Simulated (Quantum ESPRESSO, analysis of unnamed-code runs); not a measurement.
# NaF (Fm-3m):H_F (+1), modes by finite differences (Quantum ESPRESSO), part 2 of 2

Aim: the highest vibrational modes at H_F in NaF (Fm-3m), charge +1, from forces under small displacements. Model: a cell of 54 host atoms with 1 F taken out and 1 H put in.

Quantum ESPRESSO 7.5; Quantum ESPRESSO plane-wave DFT, PBEsol, GBRV 1.5 PBEsol potentials; relaxation and finite-displacement force constants of a defect supercell.

So far: Set-up; Relaxation.

### Step 3. Displaced atoms

Level of this step: Quantum ESPRESSO plane-wave DFT, PBEsol, GBRV 1.5 PBEsol potentials; single point of a defect supercell with one atom displaced (Quantum ESPRESSO).

Forces at +u and −u give one row of force constants by a central difference; the threshold is tighter, since small differences of forces are read.

7 atoms, the light atom and those nearest to it (H28, Na29, Na33, Na35, Na45, Na47 and Na51) are moved by ±0.015 Å along x, y and z, one at a time: 42 runs. The first:

File pw.in:

```
&CONTROL
  calculation = 'scf'
  prefix = 'pwscf'
  outdir = './tmp'
  pseudo_dir = './pseudo'
  tprnfor = .true.
  disk_io = 'low'
/
&SYSTEM
  ibrav = 0
  nat = 54
  ntyp = 3
  ecutwfc = 45
  ecutrho = 360
  nbnd = 221
  occupations = 'smearing'
  smearing = 'fd'
  degauss = 0.00073499
  nspin = 2
  starting_magnetization(1) = 0.0556
  starting_magnetization(2) = 0.0714
  starting_magnetization(3) = 0.5
  tot_magnetization = 1
  tot_charge = 1
  nosym = .true.
/
&ELECTRONS
  conv_thr = 1d-09
  electron_maxstep = 100
  mixing_beta = 0.3
  startingpot = 'file'
  startingwfc = 'file'
/
ATOMIC_SPECIES
Na    22.9898 na_pbesol_v1.5.uspp.F.UPF
F     18.9984 f_pbesol_v1.4.uspp.F.UPF
H      1.0080 h_pbesol_v1.4.uspp.F.UPF
CELL_PARAMETERS bohr
   0.0000000000   13.1655694862   13.1655694862
  13.1655694862    0.0000000000   13.1655694862
  13.1655694862   13.1655694862    0.0000000000
ATOMIC_POSITIONS bohr
Na    -0.0009835873    0.0048801521   -0.0025432667
F      4.3867192338    4.3871907426    4.3752114596
[... 25 atom lines left out ...]
H     13.1846598318   13.1939318699   13.1565198839
Na    13.1729602845   13.1637317294    8.4028032253
[... 3 atom lines left out ...]
Na    13.1700076532    8.4175602700   13.1644612876
[... 1 atom line left out ...]
Na    17.9190235137   13.1762109946   13.1595313054
[... 9 atom lines left out ...]
Na     8.4122693196   13.1755746466   13.1523479728
[... 5 atom lines left out ...]
Na    13.1683833820   13.1696991074   17.9179749343
[... 2 atom lines left out ...]
F     21.9542429994   21.9478518865   21.9314391828
K_POINTS gamma
```

Run with:

```sh
OMP_NUM_THREADS=1 mpirun -n 4 pw.x -in pw.in > pw.out
```

What it wrote:

```text
[shortened: banners, details of potentials and solvers, and blank lines are left out]
[banner, memory and clock lines left out]
     gamma-point specific algorithms are used
     one sub-group per band group will be used
     bravais-lattice index     =            0
     lattice parameter (alat)  =      18.6189  a.u.
     unit-cell volume          =    4564.0348 (a.u.)^3
     number of atoms/cell      =           54
     number of atomic types    =            3
     number of electrons       =       425.00 (up: 213.00, down: 212.00)
     number of Kohn-Sham states=          221
     kinetic-energy cutoff     =      45.0000  Ry
     charge density cutoff     =     360.0000  Ry
     scf convergence threshold =      1.0E-09
     mixing beta               =       0.3000
     number of iterations used =            8  plain     mixing
     Exchange-correlation= SLA  PW   PSX  PSC
                           (   1   4  10   8   0   0   0)
     crystal axes: (cart. coord. in units of alat)
[...]
total energy              =   -3838.29435294 Ry
     estimated scf accuracy    <       0.00016888 Ry
     total magnetization       =     1.00 Bohr mag/cell
[...]
iteration #  8     ecut=    45.00 Ry     beta= 0.30
[...]
k = 0.0000 0.0000 0.0000 ( 11645 PWs)   bands (ev):
   -46.4036 -46.4024 -46.4013 -46.4001 -46.3993 -46.3959 -46.1469 -46.1440
[...]
k = 0.0000 0.0000 0.0000 ( 11645 PWs)   bands (ev):
   -46.4013 -46.4001 -46.3990 -46.3979 -46.3971 -46.3937 -46.1467 -46.1439
[...]
the spin up/dw Fermi energies are     2.7410    0.9822 ev
!    total energy              =   -3838.29435253 Ry
     estimated scf accuracy    <          4.6E-11 Ry
[...]
total magnetization       =     1.00 Bohr mag/cell
     absolute magnetization    =     1.03 Bohr mag/cell
     convergence has been achieved in   8 iterations
     Forces acting on atoms (cartesian axes, Ry/au):
     atom    1 type  1   force =     0.00006842    0.00013064   -0.00016273
[...]
Total force =     0.002037     Total SCF correction =     0.000041
```

Force on H28 when it is itself moved (eV/Å):

| move | Fx | Fy | Fz |
| --- | --- | --- | --- |
| −x | 0.0076 | -0.0035 | 0.0013 |
| +x | -0.0052 | -0.0035 | 0.0013 |
| −y | 0.0012 | 0.0028 | 0.0013 |
| +y | 0.0012 | -0.0098 | 0.0013 |
| −z | 0.0012 | -0.0035 | 0.0076 |
| +z | 0.0012 | -0.0035 | -0.0050 |

### Step 4. The modes

The force constants among the moved atoms are symmetrised, corrected on the diagonal by the sum over all atoms, weighted by the masses and diagonalised.

Frequencies (cm⁻¹): 205, 205, 205, 214, 214, 214, 216, 216, 217, 227, 227, 227, 238, 238, 241, 242, 242, 274, 359, 359, 361.

The highest, neighbours within 1.3 cm⁻¹ together:

| mode (cm⁻¹) | modes | mostly on | share |
| --- | --- | --- | --- |
| 361 | 1 | H28 | 0.81 |
| 359 | 2 | H28 | 0.81 |
| 274 | 1 | 6 Na atoms | 1.00 |
| 242 | 3 | 6 Na atoms | 1.00 |
| 238 | 2 | 6 Na atoms | 1.00 |
| 227 | 3 | 6 Na atoms | 0.97 |

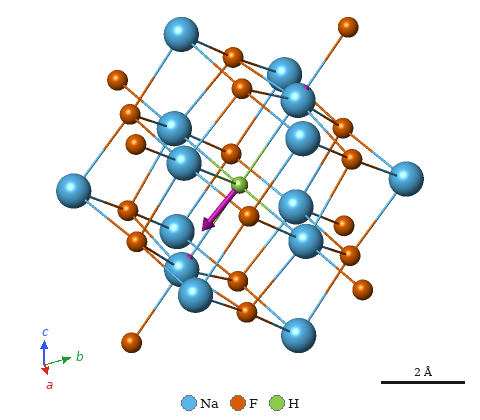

Displacements in the mode at 361 cm⁻¹; arrows are exaggerated.

With one mass changed (modes that lie mostly on that atom and can be followed):

| atom | new mass (u) | mode (cm⁻¹) | with the new mass (cm⁻¹) | old over new |
| --- | --- | --- | --- | --- |
| H28 | 2.014 | 361 | 288 | 1.253 |
| H28 | 2.014 | 359 | 288 | 1.249 |
| H28 | 2.014 | 359 | 287 | 1.249 |

### Step 5. What came out

```
atoms displaced      : 7
highest modes        : 361, 359 (2 modes), 274, 242 (3 modes) cm⁻¹
highest mode lies on : H28, share 0.81
```

What this shows: The highest mode lies at 361 cm⁻¹, with a share of 0.81 on H28. In the relaxed cell the nearest neighbours of H28 are Na47 at 2.51 Å, Na45 at 2.51 Å and Na29 at 2.52 Å. A mass of 2.01 u on H28 moves the 361 cm⁻¹ mode to 288 cm⁻¹, a ratio of 1.253 against 1.414 for the atom alone on a fixed wall. The host's spectrum isn't part of this session; modes inside it are discrete here only because the other atoms are held. Limits: harmonic modes at zero temperature, one cell at the zone centre, and PBEsol's own bond lengths, which move frequencies by a few per cent; hydrogen in a bridge or a short hydrogen bond is strongly anharmonic, and modes on the outer displaced atoms depend on the cut.

[Logs are printed without paths, hosts, clocks, repeated set-up lines and the standing remarks that a program may print on its own settings, such as how far it seeks lower states.]

[Hosts, paths, dates, database ids (printed as entryN), source tags and the programs' standing remarks are cut or masked in the printed files.]
